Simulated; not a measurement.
# Preparing Al2O3 (R-3c) as a host crystal

Before any defect goes in: Al2O3 (R-3c) at rest, and how it screens a charge.

Method: plane-wave PAW DFT, PBEsol; relaxation of the host's cell and atoms; PAW set soft_1, in the first sound run; inputs show where later runs differ.

## (1) The starting structure

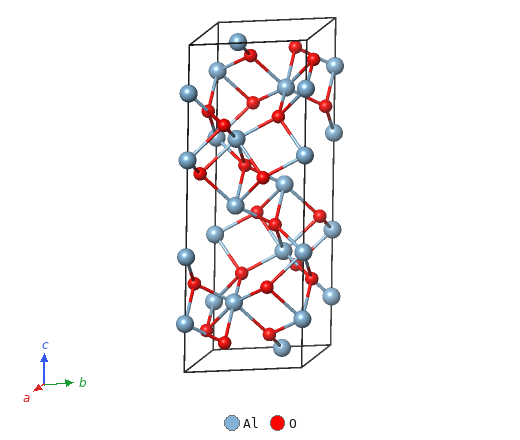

The starting structure, seen slightly off an axis (aluminium light blue, oxygen red). This picture shows the conventional cell, with its axes. Some periodic images of atoms are drawn too.

## (2) Host cell relaxation

Lattice and positions are set free, within the symmetry that the program keeps.

Contents of cell/input.yaml:

```yaml
crystal:
  lattice:
    - [2.4025136, 1.3870919, 4.3720844]
    - [-2.4025136, 1.3870919, 4.3720844]
    - [0.0, -2.7741838, 4.3720844]
  atoms:
    - { symbol: Al, position: [0.647904, 0.647904, 0.647904] }
    - { symbol: Al, position: [0.852096, 0.852096, 0.852096] }
    - { symbol: Al, position: [0.147904, 0.147904, 0.147904] }
    - { symbol: Al, position: [0.352096, 0.352096, 0.352096] }
    - { symbol: O, position: [0.4438545, 0.0561455, 0.75] }
    - { symbol: O, position: [0.9438545, 0.25, 0.5561455] }
    - { symbol: O, position: [0.0561455, 0.75, 0.4438545] }
    - { symbol: O, position: [0.75, 0.4438545, 0.0561455] }
    - { symbol: O, position: [0.25, 0.5561455, 0.9438545] }
    - { symbol: O, position: [0.5561455, 0.9438545, 0.25] }
basis:
  ecutwfc: 420
  xc_grid: 2
hamiltonian:
  xc: pbesol
  pseudopotentials: { kind: paw, paw: { folder: soft_1 }, xc_functional: pbe }
kpoints:
  mp_grid: { grid: [7, 7, 7] }
scf:
  occupations: { method: fixed }
  max_iter: 100
relax:
  f_tol: 0.005
  max_steps: 60
  cell: {}
output:
  forces: true
  stress: true
checkpoint:
  write: "../cell.run"
  compress: false
  write_wavefunctions: false
  write_every: 100000
```

Run with:

```bash
> dft run input.yaml --threads 32 --pin off --max-ram 84787MiB --backend cuda --events-out ev --progress --plain --runs-dir out --max-vram 78GiB
```

Numbers of over 12 decimals in the logs are rounded to 6 here.

Output:

```text
[... repeated set-up lines and file paths are left out, and long positions are rounded to six places ...]
Engine: dft, aarch64-unknown-linux-gnu
Pseudopotentials: kind: paw
Pseudopotential: Al, paw, valence charge 3, recommended cutoff 420 eV (normal), soft_1/Al.paw
Pseudopotential: O, paw, valence charge 6, recommended cutoff 420 eV (normal), soft_1/O.paw
Functional definition: PBEsol
  exchange = pbesol_x
  correlation = pbesol_c
[...]
Crystal: 10 atoms, lattice volume = 87.420 Å³
Basis set: ecut = 420 eV, 1707 PW (Γ), exchange–correlation on 72×72×72 points (8 copies of the dense FFT grid, shifted against one another)
Bands: 34, of which v1, the nominal top of the filled ones, is band 24 counted from 1 (23 counted from 0)
Symmetry: 12 space group operations
Space group: R-3c (ITA 167), of the structure as read, at distance tolerance 4.4e-5 Å
k-points: 44 of 343
Non-local potential: Al, projectors of the file, l = 0: 2, l = 1: 2, l = 2: 1
Non-local potential: O, projectors of the file, l = 0: 2, l = 1: 2, l = 2: 1
PAW form: soft (Blöchl's): semilocal exchange-correlation on the pseudo side does not see the compensation charge
PAW frozen core: Al, regenerated for the run's functional, and the local potential with it (the file was generated under x = pbe(κ = 0.804, μ = 0.219515), c = pbe(β = 0.066725))
PAW frozen core: O, regenerated for the run's functional, and the local potential with it (the file was generated under x = pbe(κ = 0.804, μ = 0.219515), c = pbe(β = 0.066725))
PAW one-centre angular grid: Al, 110 points (default); XC on 64 Gauss nodes
PAW one-centre angular grid: O, 110 points (default); XC on 64 Gauss nodes
Initial density: superposition of atomic densities (chi_scale 0.1, normalization cell, long waves kept (reshape's long-wave potential 0.00 eV rms))
Initial wavefunctions: pseudopotential atomic-orbital guess
[...]
Functional: x = pbesol(κ = 0.804, μ = 0.123457), c = pbesol(β = 0.046)
SCF iter   1: F=—  HF=-5481.976250 eV  |Δ(HF+E_count)|=         —  Δρ=1.14e-1  dr2=1.11e1  Hψ=5673
preconditioner: auto → Resta (q_TF=auto, 2.469 Å⁻¹)  ε∞=3.3  [insulator: Δε(μ)=6.745 eV  Ē_g=18.002 eV  n_scr=20 (ndim 8)  ℏωp=27.5 eV  f_vac=0.000  ε∞_Penn≈3.3]
SCF iter   2: F=—  HF=-5479.046562 eV  |Δ(HF+E_count)|=    2.93e0  Δρ=4.12e-2  dr2=7.20e-1  Hψ=3222
SCF iter   3: F=—  HF=-5478.900428 eV  |Δ(HF+E_count)|=   1.46e-1  Δρ=2.04e-2  dr2=2.09e-1  Hψ=1405
automatic band count: iteration 3 solves 31 bands in place of 34: the levels show a gap, and the empty bands left out lie too high to hold charge; the band table lists the bands solved (type scf.n_extra_bands for more)
[...]
SCF 1 converged in 7 iterations: F = -5478.866648 eV  dr2 = 1.35e-8
  greatest PAW one-centre occupation: 0.855 electrons in one spin orbital (limit 2), on the O atom at site 9 (counted from 0), in its partial waves of l = 0
relax step   1: F+E_penalty+E_count = -5478.86664780 eV  Δ(F+E_penalty+E_count) = +0.000e0 eV  max|allowed force component| = 5.383e-2 eV/Å  Δτ_max = 0.0000 Å  P = -4.934 GPa  Ω = 87.420 Å³  (7 SCF iters, dr2 threshold 1.00e-7 eV, accepted)
[... the SCF cycles and remarks between the steps are left out from here to the last step ...]
relax step   2: F+E_penalty+E_count = -5478.88897258 eV  Δ(F+E_penalty+E_count) = -2.232e-2 eV  max|allowed force component| = 3.406e-2 eV/Å  Δτ_max = 0.0020 Å  P = -2.743 GPa  Ω = 86.605 Å³  energy of the carried Pulay correction = +2.669e-3 eV  (5 SCF iters, dr2 threshold 1.00e-6 eV, accepted)
relax step   3: F+E_penalty+E_count = -5478.90069704 eV  Δ(F+E_penalty+E_count) = -1.172e-2 eV  max|allowed force component| = 3.339e-2 eV/Å  Δτ_max = 0.0007 Å  P = +0.056 GPa  Ω = 85.619 Å³  energy of the carried Pulay correction = +5.930e-3 eV  (5 SCF iters, dr2 threshold 1.00e-6 eV, accepted)
relax step   4: F+E_penalty+E_count = -5478.90077364 eV  Δ(F+E_penalty+E_count) = -7.660e-5 eV  max|allowed force component| = 1.716e-2 eV/Å  Δτ_max = 0.0009 Å  P = +0.010 GPa  Ω = 85.629 Å³  energy of the carried Pulay correction = +5.895e-3 eV  (4 SCF iters, dr2 threshold 6.97e-8 eV, accepted)
relax step   5: F+E_penalty+E_count = -5478.90078721 eV  Δ(F+E_penalty+E_count) = -1.356e-5 eV  max|allowed force component| = 4.335e-3 eV/Å  Δτ_max = 0.0008 Å  P = -0.010 GPa  Ω = 85.636 Å³  energy of the carried Pulay correction = +5.873e-3 eV  (4 SCF iters, dr2 threshold 1.84e-8 eV, accepted)
relax step   6: F+E_penalty+E_count = -5478.89562580 eV  Δ(F+E_penalty+E_count) = +5.161e-3 eV  max|allowed force component| = 4.295e-3 eV/Å  Δτ_max = 0.0000 Å  P = -0.136 GPa  Ω = 85.636 Å³  stress off target by 1.42e-1 GPa  SCF on the basis re-selected at this cell (its energy is not comparable with the rows above)  (5 SCF iters)
relax step   7: F+E_penalty+E_count = -5478.89580295 eV  Δ(F+E_penalty+E_count) = -1.771e-4 eV  max|allowed force component| = 1.359e-5 eV/Å  Δτ_max = 0.0003 Å  P = -0.002 GPa  Ω = 85.590 Å³  energy of the carried Pulay correction = +1.533e-4 eV  (4 SCF iters, dr2 threshold 5.04e-8 eV, accepted)
[...]
iter 1 solved again at ethr=4.23e-8 eV; its pass at ethr=3.10e-3 eV (dr2=2.03e-5 eV) is discarded
SCF iter   1: F=—  HF=-5478.895454 eV  |Δ(HF+E_count)|=         —  Δρ=6.50e-6  dr2=9.00e-9  Hψ=9858
[...]
SCF iter   2: F=—  HF=-5478.895609 eV  |Δ(HF+E_count)|=   1.55e-4  Δρ=3.03e-6  dr2=3.18e-9  Hψ=2333
SCF iter   3: F=—  HF=-5478.895609 eV  |Δ(HF+E_count)|=   1.87e-9  Δρ=1.08e-6  dr2=5.47e-10  Hψ=2276
SCF iter   4: F=-5478.895609 eV  HF=-5478.895609 eV  |Δ(HF+E_count)|=  1.92e-10  Δρ=2.19e-7  dr2=3.03e-11  Hψ=9776
SCF 8 converged in 4 iterations: F = -5478.895609 eV  dr2 = 3.03e-11
relax step   8: F+E_penalty+E_count = -5478.89560894 eV  Δ(F+E_penalty+E_count) = +1.940e-4 eV  max|allowed force component| = 5.921e-6 eV/Å  Δτ_max = 0.0000 Å  P = -0.004 GPa  Ω = 85.590 Å³  stress off target by 4.29e-3 GPa  SCF on the basis re-selected at this cell (its energy is not comparable with the rows above)  (4 SCF iters)
basis re-selected at this cell: Δ(F+E_penalty+E_count) = +1.940e-4 eV, ΔP = -0.002 GPa vs the last step (what re-selecting the basis moved, of the pressure what is left beyond the Pulay correction that the steps carried, after the strain that the cell walked [...]
SCF converged after 4 iterations
Free energy (F): -5478.895609 eV
Harris-Foulkes:  -5478.895609 eV  (|F-HF|=1.18e-11)
Internal energy: -5478.895609 eV  (E = F + TS)
E sigma→0 (E₀):  -5478.895609 eV
Fermi energy:    7.505289 eV
--- Per-component energies (eV) ---
  E_band       = 56.363006
  E_kinetic    = 1136.317969
  E_local      = -1961.672923  (includes V_loc(G=0)·N_el)
  E_nonlocal   = 353.346541
  E_hartree    = 741.660426
  E_xc         = -584.977166
  E_vxc        = -676.777797  (∫ρ·V_xc dr)
  E_paw        = -2772.327584  (= ΣΔE_a)
  E_vpaw       = -278.176404  (= ΣTr[D̂ρ^β])
  E_aug_tail   = 0.004758  (compensation charges beyond the density's cutoff)
  E_ewald      = -2391.535914
  E_core_change = 0.288284  (= ΣΔE_core)
  E_smearing   = -0.000000  (= −TS)
  E_closure    = 0.000000  (closes the sum)
  Σ components = -5478.895609   (vs F -5478.895609, Δ=0.00e0)
--- Forces (eV/Å), atoms counted from 1 ---
  atom   1  Al    -0.00000000     0.00000000     0.00000592
  atom   2  Al    -0.00000000     0.00000000    -0.00000592
  atom   3  Al     0.00000000    -0.00000000     0.00000592
  atom   4  Al     0.00000000    -0.00000000    -0.00000592
  atom   5  O     -0.00000430    -0.00000000     0.00000000
  atom   6  O     -0.00000215    -0.00000372    -0.00000000
  [... 4 more lines of this table ...]
  max |Σ_I F_I| component: 2.89e-18 eV/Å
--- Stress (GPa, compression-positive) ---
       -0.004291      -0.000000       0.000000
       -0.000000      -0.004291      -0.000000
        0.000000       0.000000      -0.002904
  P = ⅓ Tr σ = -0.0038 GPa (-0.038 kbar)
--- Band table (eV; the first three rows and the last of 44) ---
  k-point 0: bands = ["-11.6205", "-9.2757", "-8.9964", "-8.9964", "-8.6770", "-8.6770", "0.5870", "1.5715", "1.9435", "1.9435", "3.0574", [... rest cut ...]
  k-point 1: bands = ["-11.5149", "-9.3232", "-9.0657", "-9.0180", "-8.7285", "-8.6836", "0.7025", "1.3537", "1.8076", "2.4440", "2.5575", [... rest cut ...]
--- Relaxed structure (6 steps of the walk, 6 accepted, 2 SCFs on fresh bases) ---
  F+E_penalty+E_count = -5478.89560894 eV   max|allowed force component| = 5.921e-6 eV/Å   (the final SCF, on the basis selected at the relaxed cell)
  cell:  # Å, volume = 85.5896 Å³
    - [2.386653, 1.377935, 4.337622]
    - [-2.386653, 1.377935, 4.337622]
    - [0, -2.755869, 4.337622]
  atoms:
    - { symbol: Al, position: [0.647953, 0.647953, 0.647953] }
    - { symbol: Al, position: [0.852047, 0.852047, 0.852047] }
    - { symbol: Al, position: [0.147953, 0.147953, 0.147953] }
    - { symbol: Al, position: [0.352047, 0.352047, 0.352047] }
    - { symbol: O, position: [0.444168, 0.055832, 0.750000] }
    - { symbol: O, position: [0.944168, 0.25, 0.555832] }
  [... 4 more lines of this table ...]
```

Elapsed: 3.5 s, on 1 × NVIDIA GB200 with 32 threads of Arm Neoverse V2, shared host; peak memory 0.92 GiB; 15 s of CPU time.

Relaxation path:

```
step  energy less that of the first step (eV)  largest force component (eV/Å)  pressure (GPa)  volume (Å³)
   1                                   0.0000                          0.0538           -4.93        87.42
   2                                  -0.0223                          0.0341           -2.74        86.60
   3                                  -0.0340                          0.0334            0.06        85.62
   4                                  -0.0341                          0.0172            0.01        85.63
   5                                  -0.0341                          0.0043           -0.01        85.64
   6                                  -0.0290                          0.0043           -0.14        85.64
   7                                  -0.0292                          0.0000            0.00        85.59
  8*                                  -0.0290                          0.0000            0.00        85.59
```

Relaxation steps marked * repeat the geometry before them on a plane-wave basis chosen anew for their cell, so energy and pressure can jump there. The log counts 2 steps on a newly chosen plane-wave basis, not all of them marked here; energy and pressure can jump at such steps.

Forces are held to the 12 operations that the run works with; a distortion that breaks them can't arise in this run.

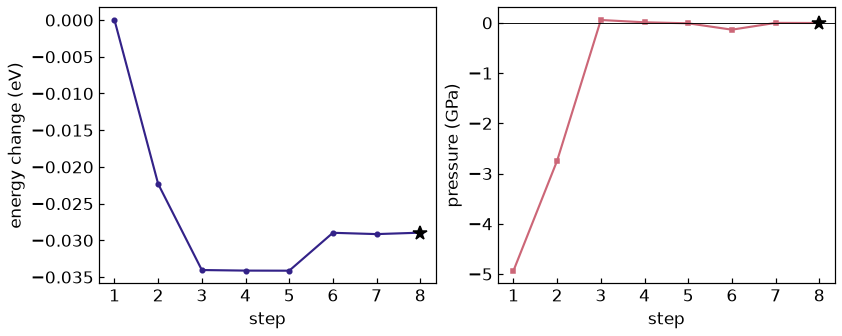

Energy and pressure along the relaxation. Stars mark steps on a basis chosen anew.

```
conventional cell, symmetrised  before   after  change
                         a (Å)   4.805   4.773  -0.7 %
                         b (Å)   4.805   4.773  -0.7 %
                         c (Å)  13.116  13.013  -0.8 %
              volume (Å³/atom)    8.74    8.56  -2.1 %
```

Numbers from this step:

* pressure: -0.003828 GPa

The relaxation ends with a pressure of 0.00 GPa.

## (3) Dielectric tensors of the host

The response to a uniform electric field gives the electronic dielectric tensor.

This step: plane-wave PAW DFPT, PBEsol; dielectric tensors, Born charges and zone-centre modes of the host; PAW set soft_1.

Contents of eps/input.yaml:

```yaml
crystal:
  lattice:
    - [2.3866527243, 1.3779345928, 4.3376222509]
    - [-2.3866527243, 1.3779345928, 4.3376222509]
    - [0.0, -2.7558691857, 4.3376222509]
  atoms:
    - { symbol: Al, position: [0.647953199, 0.647953199, 0.647953199] }
    - { symbol: Al, position: [0.852046801, 0.852046801, 0.852046801] }
    - { symbol: Al, position: [0.147953199, 0.147953199, 0.147953199] }
    - { symbol: Al, position: [0.352046801, 0.352046801, 0.352046801] }
    - { symbol: O, position: [0.4441682928, 0.0558317072, 0.75] }
    - { symbol: O, position: [0.9441682928, 0.25, 0.5558317072] }
    - { symbol: O, position: [0.0558317072, 0.75, 0.4441682928] }
    - { symbol: O, position: [0.75, 0.4441682928, 0.0558317072] }
    - { symbol: O, position: [0.25, 0.5558317072, 0.9441682928] }
    - { symbol: O, position: [0.5558317072, 0.9441682928, 0.25] }
basis:
  ecutwfc: 420
hamiltonian:
  xc: pbesol
  pseudopotentials: { kind: paw, paw: { folder: soft_1 }, xc_functional: pbe }
kpoints:
  mp_grid: { grid: [6, 6, 6] }
scf:
  occupations: { method: fixed }
  max_iter: 100
phonons:
  method: dfpt
  dielectric: true
  rigid_motions: translations
```

Output:

```text
[...]
Crystal: 10 atoms, lattice volume = 85.590 Å³
Basis set: ecut = 420 eV, 1653 PW (Γ), exchange–correlation on 72×72×72 points (8 copies of the dense FFT grid, shifted against one another)
Bands: 34, of which v1, the nominal top of the filled ones, is band 24 counted from 1 (23 counted from 0)
Symmetry: 12 space group operations
k-points: 112 of 216 (irreducible under 1 space group operation, time reversal used)
[...]
SCF iter   1: F=—  HF=-5482.114536 eV  |Δ(HF+E_count)|=         —  Δρ=1.18e-1  dr2=1.13e1  Hψ=14584
[...]
SCF iter   9: F=-5478.895573 eV  HF=-5478.895573 eV  |Δ(HF+E_count)|=  1.24e-10  Δρ=9.41e-8  dr2=6.61e-12  Hψ=25721
SCF 1 converged in 9 iterations: F = -5478.895573 eV  dr2 = 6.61e-12
[...]
the response reads at least the filled bands of the reference SCF and the lowest empty band at each k-point, and that SCF's band table does not vouch for those bands. The notice of the band table in this run's record says why
[...]
NSCF: frozen V_eff on 1 k-points
[...]
NSCF: frozen V_eff on 32 k-points, pencils in batches of 32, up to order 136
[...]
DFPT response loops at q = (0, 0, 0) (fractional): preconditioner auto → none (the input reference at scf.mixing.eps_inf says where Resta's filter doesn't serve); β = 0.50; Anderson in place of MSR1; [...]
[...]
DFPT response loops at Γ: preconditioner auto → none (the input reference at scf.mixing.eps_inf says where Resta's filter doesn't serve); β = 0.50; Broyden in place of MSR1
SCF converged after 9 iterations
[...]
Born effective charges Z* (e; rows j = field, columns β = displacement):
    site 0:
         2.97855   -0.03055   -0.00000
         0.03055    2.97855    0.00000
         0.00000    0.00000    2.94565
    site 1:
         2.97855    0.03055    0.00000
        -0.03055    2.97855    0.00000
        -0.00000    0.00000    2.94565
    site 2:
         2.97855    0.03055    0.00000
        -0.03055    2.97855    0.00000
        -0.00000    0.00000    2.94565
    site 3:
         2.97855   -0.03055   -0.00000
         0.03055    2.97855    0.00000
         0.00000    0.00000    2.94565
    site 4:
        -2.08733    0.00000   -0.00000
        -0.00000   -1.88407    0.27155
        -0.00000    0.36483   -1.96377
    site 5:
        -1.93489   -0.08802    0.23517
        -0.08802   -2.03652   -0.13578
         0.31595   -0.18242   -1.96377
    site 6:
        -1.93489   -0.08802    0.23517
        -0.08802   -2.03652   -0.13578
         0.31595   -0.18242   -1.96377
    site 7:
        -1.93489    0.08802   -0.23517
         0.08802   -2.03652   -0.13578
        -0.31595   -0.18242   -1.96377
    site 8:
        -1.93489    0.08802   -0.23517
         0.08802   -2.03652   -0.13578
        -0.31595   -0.18242   -1.96377
    site 9:
        -2.08733    0.00000   -0.00000
        -0.00000   -1.88407    0.27155
        -0.00000    0.36483   -1.96377
  Z* charge neutrality: 1.639e-5 e pre-enforcement
  k-mesh period / interband length: 28.6 Å / 1.27 Å = 22.51 at k = (0.0000, 0.0000, 0.0000), direct gap 6.038 eV — 14 or more, which is no proof of convergence
  optical modes at Γ without the LO–TO term, one row a degenerate level:
      ω (cm⁻¹)  modes    IR ((D/Å)²/amu)
        298.24      1             0.0000
        363.84      2             0.0000
        377.31      2             2.8782
        383.84      1            38.5127
        406.16      1             0.0000
        421.09      2             0.0000
        425.52      2            37.9575
        433.81      2             0.0000
        514.51      1             0.0000
        558.01      2            81.4602
[...]
optical modes at Γ + LO–TO along q̂ = [1.0000, 0.0000, 0.0000]:
      ω (cm⁻¹)  modes    IR ((D/Å)²/amu)
[...]
optical modes at Γ + LO–TO along q̂ = [0.0000, 1.0000, 0.0000]:
      ω (cm⁻¹)  modes    IR ((D/Å)²/amu)
[...]
optical modes at Γ + LO–TO along q̂ = [0.0000, 0.0000, 1.0000]:
      ω (cm⁻¹)  modes    IR ((D/Å)²/amu)
[...]
433.81      2             0.0000
        487.20      1             2.0851
        514.51      1             0.0000
        558.01      2            81.4602
        562.64      2             0.0000
        589.66      1             0.0000
        614.84      2             7.4447
        625.67      1             0.0000
        674.54      1             0.0000
        730.66      2             0.0000
        731.24      1             0.0000
        851.48      1            62.1090
```

It took 6.1 s on 1 × NVIDIA GB200 with 32 threads; peak memory 1.9 GiB.

The column dr2 measures how far the density is from self-consistency, as an energy; F and HF (Harris–Foulkes) agree once it is small.

Electronic dielectric tensor:

```
3.29 0.00 0.00
0.00 3.29 0.00
0.00 0.00 3.26
```

Static dielectric tensor:

```
 9.66  0.00  0.00
 0.00  9.66  0.00
 0.00  0.00 11.75
```

The principal values of the electronic dielectric tensor are 3.26, 3.29 and 3.29. The principal values of the static dielectric tensor are 9.66, 9.66 and 11.75.

(Part 1 of 2 ends here.)

[Logs are printed without paths, hosts, clocks, repeated set-up lines and the standing remarks that a program may print on its own settings, such as how far it seeks lower states.]

[Hosts, paths, dates, database ids (printed as entryN), source tags and the programs' standing remarks are cut or masked in the printed files.]

[Runs of the host that timed out are not shown.]

[For some hosts the program warned that the k-mesh of the response run may be too coarse for force constants and the static dielectric constant; such warnings are not always shown.]
